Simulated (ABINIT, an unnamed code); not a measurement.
# Excitons of AlHO2 (Pmn2_1): kernels and approximations, part 2 of 3

Aim: follow the lowest exciton of AlHO2 (Pmn2_1) as the mesh is refined.

ABINIT 10.8.3 and the unnamed code; LDA and many-body steps on it, plane waves. Known limits of the many-body steps: not at the basis limit; coarse k mesh; bindings not settled in the k mesh.

So far. Step 4 (Self-energy, 4×2×2 mesh, 43 bands, screening to 98 eV): The gap on the mesh goes from 6.01 eV to 8.57 eV, a correction of +2.56 eV. Step 5 (Excitons): The lowest state lies at 7.292 eV, 1.282 eV under the direct gap.

## 6. Triplet (no exchange term)

Level of this step: Bethe-Salpeter equation on LDA with a scissors shift, plane waves, norm-conserving pseudopotentials (ABINIT).

run.abi

```
acell 3*1.0 Angstrom
rprim 
  2.832030000000 0.000000000000 0.000000000000
  0.000000000000 4.224170000000 0.000000000000
  0.000000000000 0.000000000000 4.712470000000
ntypat 3
znucl 13 1 8
natom 8
typat 1 1 2 2 3 3 3 3
xred 
  0.000000000000 0.725100000000 -0.000000000000
  0.500000000000 0.274900000000 0.500000000000
  0.000000000000 0.800200000000 0.483400000000
  0.500000000000 0.199800000000 0.983400000000
  0.000000000000 0.501300000000 0.656000000000
  0.500000000000 0.498700000000 0.156000000000
  0.000000000000 0.000800000000 0.353000000000
  0.500000000000 0.999200000000 0.853000000000
pp_dirpath "pseudos"
pseudos "Al.upf, H.upf, O.upf"
ecut 36
ngkpt 4 2 2
nshiftk 1
shiftk 0 0 0
kptopt 1
chksymbreak 0
istwfk *1
occopt 1
irdwfk 1
optdriver 99
bs_calctype 1
mbpt_sciss 2.562 eV
bs_loband 9
nband 19
bs_exchange_term 0
bs_coulomb_term 11
bs_coupling 0
bs_algorithm 1
bs_freq_mesh 0 13 0.1 eV
zcut 0.15 eV
ecuteps 3.6
ecutwfn 18
inclvkb 2
irdscr 1
indata_prefix "in"
outdata_prefix "out"
tmpdata_prefix "tmp"
```

Command:

```
$ OMP_NUM_THREADS=1 mpirun -n 4 abinit run.abi > log
```

Numbers of over 12 decimals in the logs are rounded to 6 here.

What it wrote:

```text
.Version 10.8.3 of ABINIT. v10.8.2 released Aug 2026.

 Symmetries : space group Pm n 2_1 (# 31); Bravais oP (primitive ortho.)
[... echo of the input left out ...]
== DATASET  1 ==================================================================
-   mpi_nproc: 4, omp_nthreads: 1 (-1 if OMP is not activated)

--- !DatasetInfo
iteration_state: {dtset: 1, }
dimensions: {natom: 8, nkpt: 12, mband: 19, nsppol: 1, nspinor: 1, nspden: 1, mpw: 1414, }
cutoff_energies: {ecut:  18.0, pawecutdg:  -1.0, }
electrons: {nelect:   3.20000000E+01, charge:   0.00000000E+00, occopt:   1.00000000E+00, tsmear:   1.00000000E-02, }

 Exciton: Calculation of dielectric properties by solving the Bethe-Salpeter equation
 in frequency domain and reciprocal space on a transitions basis set.
 Based on a program developed by L. Reining, V. Olevano, F. Sottile,
 S. Albrecht, and G. Onida. Incorporated in ABINIT by M. Giantomassi.

.Using double precision arithmetic ; gwpc =  8

[... cell and pseudopotentials left out ...]
--------------------------------------------------------------------------------

 ==== K-mesh for the wavefunctions ====
 Number of points in the irreducible wedge :    12
[... list of points left out ...]
 Together with  4 symmetry operations and time-reversal symmetry
 yields    16 points in the full Brillouin Zone.

 ==== Q-mesh for the screening function ====
 Number of points in the irreducible wedge :    12
[... list of points left out ...]
 Together with  4 symmetry operations and time-reversal symmetry
 yields    16 points in the full Brillouin Zone.

 vcoul_init : cutoff-mode = AUXILIARY_FUNCTION
 q-points for optical limit:   1
     1)      0.000010    0.000020    0.000030
 setmesh: FFT mesh size selected  =    20x   25x   30
[...]
Number of electrons calculated from density =   31.9617; Expected =   32.0000
 average of density, n =  0.084013
 r_s =    1.4164
 omega_plasma =   27.9594 [eV]

. Writing resonant excitonic Hamiltonian on file out_BSR; file size=   0.00 [Gb].
 Direct diagonalization of the resonant excitonic Hamiltonian, Matrix size= 384
. Using LAPACK sequential version.
 Excitonic eigenvalues in eV up to n=   32
   7.26632   7.48307   7.84802   8.28521   8.39640   9.04616   9.56309   9.64232
   9.78083   9.83873   9.85948   9.91174   9.97681  10.10849  10.17634  10.22589
  10.31276  10.35578  10.36314  10.44514  10.48097  10.48392  10.60549  10.63243
  10.63486  10.70869  10.71539  10.74682  10.78708  10.80429  10.81932  10.82171

 First excitonic eigenvalue=    7.27 [eV]
 Last  excitonic eigenvalue=   16.99 [eV]

 GW  direct gap       8.57  0.00 [eV]
 EXC direct gap       7.27  0.00 [eV]
 EXC binding energy   1.31  0.00 [eV]

 Excitonic eigenvalues up to the GW energy gap [eV]
  1 (  7.27  0.00)
  2 (  7.48  0.00)
  3 (  7.85  0.00)
  4 (  8.29  0.00)
  5 (  8.40  0.00)

 Macroscopic dielectric function:
 omega [eV] <KS_RPA_nlf>  <GW_RPA_nlf>  <BSE>
   0.0000   2.0057   0.0000   1.8009   0.0000   1.9880   0.0000
   0.1000   2.0058   0.0003   1.8009   0.0002   1.9881   0.0003
   0.2000   2.0061   0.0007   1.8011   0.0003   1.9884   0.0006
[...]
0.8000   2.0127   0.0027   1.8042   0.0012   1.9944   0.0024
   0.9000   2.0146   0.0030   1.8051   0.0014   1.9961   0.0027

 Writing KS-RPA macroscopic dielectric function without local fields to file: out_RPA_NLF_MDF
 Writing GW-RPA macroscopic dielectric function without local fields to file: out_GW_NLF_MDF
 Writing EXC Macroscopic dielectric function to file: out_EXC_MDF

== END DATASET(S) ==============================================================
================================================================================

 -outvars: echo values of variables after computation  --------
           etotal      0.0000000000E+00
            nband          19
             nkpt          12
          spgroup          31
 [... the other variables as echoed above ...]

 Calculation completed.
```

On 4 MPI ranks of Intel Xeon Platinum 8259CL at 2.50GHz (Skylake/Cascade Lake), shared host.

The lowest triplet lies at 7.266 eV; without spin-orbit coupling triplets are dark, so no spectrum is read.

## 7. Beyond Tamm-Dancoff

run.abi: that of step 6 with these lines changed.

```diff
@@ -34,5 +34,5 @@
 nband 19
-bs_exchange_term 0
+bs_exchange_term 1
 bs_coulomb_term 11
-bs_coupling 0
+bs_coupling 1
 bs_algorithm 1
```

What it wrote:

```text
.Version 10.8.3 of ABINIT. v10.8.2 released Aug 2026.

 Symmetries : space group Pm n 2_1 (# 31); Bravais oP (primitive ortho.)
[... echo of the input left out ...]
== DATASET  1 ==================================================================
-   mpi_nproc: 4, omp_nthreads: 1 (-1 if OMP is not activated)

--- !DatasetInfo
iteration_state: {dtset: 1, }
dimensions: {natom: 8, nkpt: 12, mband: 19, nsppol: 1, nspinor: 1, nspden: 1, mpw: 1414, }
cutoff_energies: {ecut:  18.0, pawecutdg:  -1.0, }
electrons: {nelect:   3.20000000E+01, charge:   0.00000000E+00, occopt:   1.00000000E+00, tsmear:   1.00000000E-02, }

 Exciton: Calculation of dielectric properties by solving the Bethe-Salpeter equation
 in frequency domain and reciprocal space on a transitions basis set.
 Based on a program developed by L. Reining, V. Olevano, F. Sottile,
 S. Albrecht, and G. Onida. Incorporated in ABINIT by M. Giantomassi.

.Using double precision arithmetic ; gwpc =  8

[... cell and pseudopotentials left out ...]
--------------------------------------------------------------------------------

 ==== K-mesh for the wavefunctions ====
 Number of points in the irreducible wedge :    12
[... list of points left out ...]
 Together with  4 symmetry operations and time-reversal symmetry
 yields    16 points in the full Brillouin Zone.

 ==== Q-mesh for the screening function ====
 Number of points in the irreducible wedge :    12
[... list of points left out ...]
 Together with  4 symmetry operations and time-reversal symmetry
 yields    16 points in the full Brillouin Zone.

 vcoul_init : cutoff-mode = AUXILIARY_FUNCTION
 q-points for optical limit:   1
     1)      0.000010    0.000020    0.000030
 setmesh: FFT mesh size selected  =    20x   25x   30
[...]
q = (  0.000000  1.270458  0.000000) [r.l.u.]
 q = (  0.000000  0.000000  1.417319) [r.l.u.]
 q = (  0.851759  0.000000  0.000000) [r.l.u.]
 q = (  0.000000  1.270458  0.000000) [r.l.u.]
 q = (  0.000000  0.000000  1.417319) [r.l.u.]
 Number of electrons calculated from density =   31.9617; Expected =   32.0000
 average of density, n =  0.084013
 r_s =    1.4164
 omega_plasma =   27.9594 [eV]

. Writing resonant excitonic Hamiltonian on file out_BSR; file size=   0.00 [Gb].
. Writing coupling excitonic Hamiltonian on file out_BSC; file size=   0.00 [Gb].
. Direct diagonalization of the full excitonic Hamiltonian, Matrix size= 768
. Using LAPACK sequential version to solve FHv = ev with H positive definite.
 First excitonic eigenvalue:    7.30 [eV].
 Last  excitonic eigenvalue:   17.03 [eV].

 GW  direct gap       8.57  0.00 [eV]
 EXC direct gap       7.30  0.00 [eV]
 EXC binding energy   1.27  0.00 [eV]

 Excitonic eigenvalues up to the GW energy gap [eV]
385 (  7.30  0.00)
386 (  7.51  0.00)
387 (  7.88  0.00)
388 (  8.34  0.00)
389 (  8.44  0.00)

 Macroscopic dielectric function:
 omega [eV] <KS_RPA_nlf>  <GW_RPA_nlf>  <BSE>
   0.0000   2.0057   0.0000   1.8009   0.0000   1.9748  -0.0000
   0.1000   2.0058   0.0003   1.8009   0.0002   1.9749   0.0003
   0.2000   2.0061   0.0007   1.8011   0.0003   1.9752   0.0006
[...]
0.8000   2.0127   0.0027   1.8042   0.0012   1.9810   0.0023
   0.9000   2.0146   0.0030   1.8051   0.0014   1.9827   0.0026

 Writing KS-RPA macroscopic dielectric function without local fields to file: out_RPA_NLF_MDF
 Writing GW-RPA macroscopic dielectric function without local fields to file: out_GW_NLF_MDF
 Writing EXC Macroscopic dielectric function to file: out_EXC_MDF

== END DATASET(S) ==============================================================
================================================================================

 -outvars: echo values of variables after computation  --------
           etotal      0.0000000000E+00
            nband          19
             nkpt          12
          spgroup          31
 [... the other variables as echoed above ...]

 Calculation completed.
```

This step gave:

| Property | Result |
| --- | --- |
| direct gap of the transition levels | 8.574 eV |
| transitions in the window | 384 |
| lowest state | 7.3 eV |
| binding of the lowest state below the direct gap | 1.274 eV |
| Coulomb term of one mesh cell | 1.347 eV |

The binding is 0.95 times the screened Coulomb term of one mesh cell (1.35 eV), so it is not shown settled.

The lowest state lies at 7.300 eV, 1.274 eV under the direct gap.

## 8. Dielectric constant by perturbation theory

This step: unnamed code; DFT, LDA, linear response to an electric field, plane waves, PAW.

The response to a uniform field gives ε∞, a yardstick for the screening that GW builds on its mesh.

input.yaml

```yaml
crystal:
  lattice:
    - [2.83203, 0.0, 0.0]
    - [0.0, 4.22417, 0.0]
    - [0.0, 0.0, 4.71247]
  atoms:
    - { symbol: Al, position: [0.0, 0.7251, 0.0] }
    - { symbol: Al, position: [0.5, 0.2749, 0.5] }
    - { symbol: H, position: [0.0, 0.8002, 0.4834] }
    - { symbol: H, position: [0.5, 0.1998, 0.9834] }
    - { symbol: O, position: [0.0, 0.5013, 0.656] }
    - { symbol: O, position: [0.5, 0.4987, 0.156] }
    - { symbol: O, position: [0.0, 0.0008, 0.353] }
    - { symbol: O, position: [0.5, 0.9992, 0.853] }
kpoints:
  mp_grid: { grid: [8, 6, 6] }
hamiltonian:
  xc: lda
scf:
  occupations: { method: fixed }
dielectric: {}
```

Command:

```
$ dft run input.yaml --threads 4 --pin off --max-ram 5529MiB --backend cpu --events-out ev --progress --plain --runs-dir out
```

What it wrote:

```text
Engine: dft, x86_64-unknown-linux-gnu
Pseudopotentials: kind: paw
Pseudopotential: Al, paw, valence charge 3, recommended cutoff 420 eV (normal), Al.paw
Pseudopotential: H, paw, valence charge 1, recommended cutoff 420 eV (normal), H.paw
Pseudopotential: O, paw, valence charge 6, recommended cutoff 420 eV (normal), O.paw
Functional definition: SPW92
  exchange = slater_x
  correlation = pw_c
[...]
site 4:
[...]
site 5:
[...]
site 6:
[...]
0.00000    0.01451   -1.79059
    site 7:
        -1.55259    0.00000    0.00000
         0.00000   -2.17583   -0.01576
         0.00000   -0.01451   -1.79059
  Z* charge neutrality: 3.101e-3 e pre-enforcement
  solved inside a basis spanned on kpoints, on 8×6×6 k-points, its susceptibility summed on 10×8×6: ε∞ is read to err by 8.6e-3, Z* by 1.1e-2 e (field_mesh: kpoints solves on kpoints); Z* is corrected for what the basis lacks
[key lines of the parts left out:]
SCF converged after 8 iterations
Free energy (F): -3287.374462 eV
Fermi energy:    6.451582 eV
```

Run time: 32 s. Hardware: 4 threads; peak memory 1 GiB; 2 min of CPU time.

The field response gives a mean ε∞ of 3.21, which the model screening below takes as its input.

## 9. Model screening

This step: ABINIT 10.8.3; Bethe-Salpeter equation on LDA with a scissors shift, plane waves, norm-conserving pseudopotentials.

run.abi: that of step 7 with these lines changed.

```diff
@@ -32,9 +32,9 @@
 mbpt_sciss 2.562 eV
-bs_loband 9
-nband 19
+bs_loband 7
+nband 22
 bs_exchange_term 1
-bs_coulomb_term 11
-bs_coupling 1
-bs_algorithm 1
-bs_freq_mesh 0 13 0.1 eV
+bs_coulomb_term 21
+bs_coupling 0
+bs_algorithm 2
+bs_freq_mesh 0 15 0.1 eV
 zcut 0.15 eV
@@ -43,3 +43,6 @@
 inclvkb 2
-irdscr 1
+mdf_epsinf 3.21
+irdden 1
+bs_haydock_niter 300
+bs_haydock_tol -0.02 0
 indata_prefix "in"
```

Command:

```
$ OMP_NUM_THREADS=1 mpirun -n 4 abinit run.abi > log
```

What it wrote:

```text
.Version 10.8.3 of ABINIT. v10.8.2 released Aug 2026.

 Symmetries : space group Pm n 2_1 (# 31); Bravais oP (primitive ortho.)
[... echo of the input left out ...]
== DATASET  1 ==================================================================
-   mpi_nproc: 4, omp_nthreads: 1 (-1 if OMP is not activated)

--- !DatasetInfo
iteration_state: {dtset: 1, }
dimensions: {natom: 8, nkpt: 12, mband: 22, nsppol: 1, nspinor: 1, nspden: 1, mpw: 1414, }
cutoff_energies: {ecut:  18.0, pawecutdg:  -1.0, }
[...]
0.1000   2.5387   0.0004   2.2468   0.0002   2.5355   0.0004
   0.2000   2.5391   0.0008   2.2470   0.0004   2.5360   0.0008
[...]
0.8000   2.5476   0.0034   2.2512   0.0017   2.5442   0.0033
   0.9000   2.5501   0.0039   2.2524   0.0019   2.5465   0.0037

== END DATASET(S) ==============================================================
================================================================================

 -outvars: echo values of variables after computation  --------
           etotal      0.0000000000E+00
            nband          22
             nkpt          12
          spgroup          31
 [... the other variables as echoed above ...]

 Calculation completed.
```

This step gave:

| Item | Value |
| --- | --- |
| direct gap of the transition levels | 8.574 eV |
| transitions in the window | 960 |
| Coulomb term of one mesh cell | 1.320 eV |

## 10. Empty states on the mesh, 4×4×4 mesh, 36 bands

This step: DFT, LDA, plane waves, norm-conserving pseudopotentials.

run.abi: that of step 9 with these lines changed.

```diff
@@ -21,28 +21,15 @@
 ecut 36
-ngkpt 4 2 2
+ngkpt 4 4 4
 nshiftk 1
-shiftk 0 0 0
-kptopt 1
+shiftk 0.11 0.21 0.31
+kptopt 3
 chksymbreak 0
+iscf -2
+irdden 1
 istwfk *1
-occopt 1
-irdwfk 1
-optdriver 99
-bs_calctype 1
-mbpt_sciss 2.562 eV
-bs_loband 7
-nband 22
-bs_exchange_term 1
-bs_coulomb_term 21
-bs_coupling 0
-bs_algorithm 2
-bs_freq_mesh 0 15 0.1 eV
-zcut 0.15 eV
-ecuteps 3.6
-ecutwfn 18
-inclvkb 2
-mdf_epsinf 3.21
-irdden 1
-bs_haydock_niter 300
-bs_haydock_tol -0.02 0
+nband 36
+nbdbuf 4
+tolwfr 1e-09
+nstep 60
+prtvol 0
 indata_prefix "in"
```

What it wrote:

```text
.Version 10.8.3 of ABINIT. v10.8.2 released Aug 2026.

 Symmetries : space group Pm n 2_1 (# 31); Bravais oP (primitive ortho.)
[... echo of the input left out ...]
== DATASET  1 ==================================================================
-   mpi_nproc: 4, omp_nthreads: 1 (-1 if OMP is not activated)

--- !DatasetInfo
iteration_state: {dtset: 1, }
dimensions: {natom: 8, nkpt: 64, mband: 36, nsppol: 1, nspinor: 1, nspden: 1, mpw: 3943, }
cutoff_energies: {ecut:  36.0, pawecutdg:  -1.0, }
[...]
0.39276    0.49812    0.50401    0.54684    0.58965    0.64387    0.68634    0.69916
   0.71480    0.73841    0.74961    0.79927    0.82532    0.84314    0.86869    0.88083
   0.89703    0.93262    1.01733    1.04960
 prteigrs : prtvol=0 or 1, do not print more k-points.

== END DATASET(S) ==============================================================
================================================================================

 -outvars: echo values of variables after computation  --------
            nband          36
             nkpt          64
          spgroup          31
 [... the other variables as echoed above ...]

 Calculation completed.
```

Numbers from this step:

| Item | Value |
| --- | --- |
| gap | 6.276 eV |
| k of the valence top | 0.0275, 0.0525, 0.0775 |
| k of the conduction bottom | 0.0275, 0.0525, 0.0775 |
| least direct gap | 6.276 eV |
| k points computed | 64 |
| lowest point of the top converged band, above the valence top | 18.63 eV |

On this mesh the gap is 6.276 eV.

## 11. Denser, shifted k mesh (4×4×4)

This step: Bethe-Salpeter equation on LDA with a scissors shift, plane waves, norm-conserving pseudopotentials.

run.abi: that of step 10 with these lines changed.

```diff
@@ -26,10 +26,23 @@
 chksymbreak 0
-iscf -2
+istwfk *1
+occopt 1
+irdwfk 1
+optdriver 99
+bs_calctype 1
+mbpt_sciss 2.562 eV
+bs_loband 7
+nband 22
+bs_exchange_term 1
+bs_coulomb_term 21
+bs_coupling 0
+bs_algorithm 2
+bs_freq_mesh 0 15 0.1 eV
+zcut 0.15 eV
+ecuteps 3
+ecutwfn 18
+inclvkb 2
+mdf_epsinf 3.21
 irdden 1
-istwfk *1
-nband 36
-nbdbuf 4
-tolwfr 1e-09
-nstep 60
-prtvol 0
+bs_haydock_niter 300
+bs_haydock_tol -0.02 0
 indata_prefix "in"
```

What it wrote:

```text
.Version 10.8.3 of ABINIT. v10.8.2 released Aug 2026.

 Symmetries : space group Pm n 2_1 (# 31); Bravais oP (primitive ortho.)
[... echo of the input left out ...]
== DATASET  1 ==================================================================
-   mpi_nproc: 4, omp_nthreads: 1 (-1 if OMP is not activated)

--- !DatasetInfo
iteration_state: {dtset: 1, }
dimensions: {natom: 8, nkpt: 64, mband: 22, nsppol: 1, nspinor: 1, nspden: 1, mpw: 1409, }
cutoff_energies: {ecut:  18.0, pawecutdg:  -1.0, }
[...]
0.1000   2.5046   0.0004   2.2239   0.0002   2.5019   0.0004
   0.2000   2.5050   0.0008   2.2241   0.0004   2.5023   0.0008
[...]
0.8000   2.5127   0.0031   2.2280   0.0016   2.5099   0.0031
   0.9000   2.5149   0.0035   2.2292   0.0018   2.5121   0.0035

== END DATASET(S) ==============================================================
================================================================================

 -outvars: echo values of variables after computation  --------
           etotal      0.0000000000E+00
            nband          22
             nkpt          64
          spgroup          31
 [... the other variables as echoed above ...]

 Calculation completed.
```

Hardware: 4 MPI ranks.

Numbers from this step:

```yaml
direct_gap_of_the_transition_levels: 8.838 eV
transitions_in_the_window: 3840
coulomb_term_of_one_mesh_cell: 0.8315 eV
```

The ε₂ has structure finer than the step of the table below, so its rows give means over 1 eV, whole bins alone (the curve runs from 0 to 15 eV). Peaks (eV: height): BSE 8.5: 2.99, 9.7: 4.58, 10.4: 5.39, 11.4: 4.66; no electron-hole interaction 14.2: 4.97; Kohn-Sham, no shift 11.6: 4.97, 12.9: 4.74.

Mean over the three Cartesian directions of q; broadening 0.15 eV; transition window only. Limits: finite bands, cutoff and mesh; coarse k mesh; exciton not shown settled in the k mesh. Table of ε₂ by photon energy; means over each step:

```csv
photon energy (eV),BSE,no electron-hole interaction,"Kohn-Sham, no shift"
1,0.00388,0.00201,0.00396
2,0.00827,0.00417,0.00846
3,0.0138,0.00667,0.0143
4,0.0217,0.00979,0.0234
5,0.0348,0.0140,0.0425
6,0.0620,0.0204,0.217
7,0.160,0.0318,0.653
8,1.76,0.0669,0.913
9,2.18,0.465,1.79
10,4.09,0.664,3.19
11,4.22,1.24,4.69
12,3.94,2.39,4.22
13,2.71,3.95,4.35
14,2.74,4.77,2.99
```

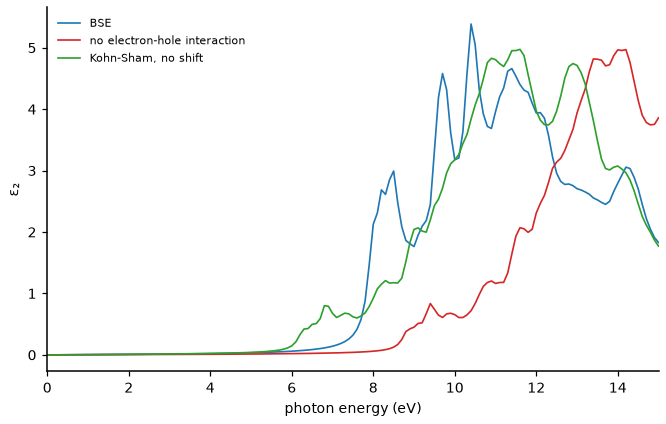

ε₂, plotted against photon energy.

(Part 2 of 3 ends here.)

[Paths, hosts, dates, memory and timing lines, banners, echoed tables and standing remarks are left out of the program output.]

[Logs are printed without paths, hosts, clocks, repeated set-up lines and the standing remarks that a program may print on its own settings, such as how far it seeks lower states.]

[Runs of the session that timed out or met a known fault of the program may be left out.]

[Hosts, paths, dates, database ids (printed as entryN), source tags and the programs' standing remarks are cut or masked in the printed files.]

[G0W0 gaps are taken among the corrected bands and points alone; a level outside them can change the order at an edge.]

[Where the unnamed code stands beside ABINIT at settings called matched, ABINIT's density can come from a denser mesh and the files from another edition; pairs whose starting gaps differed by over 0.03 eV were left out, so agreement reads better than it is.]
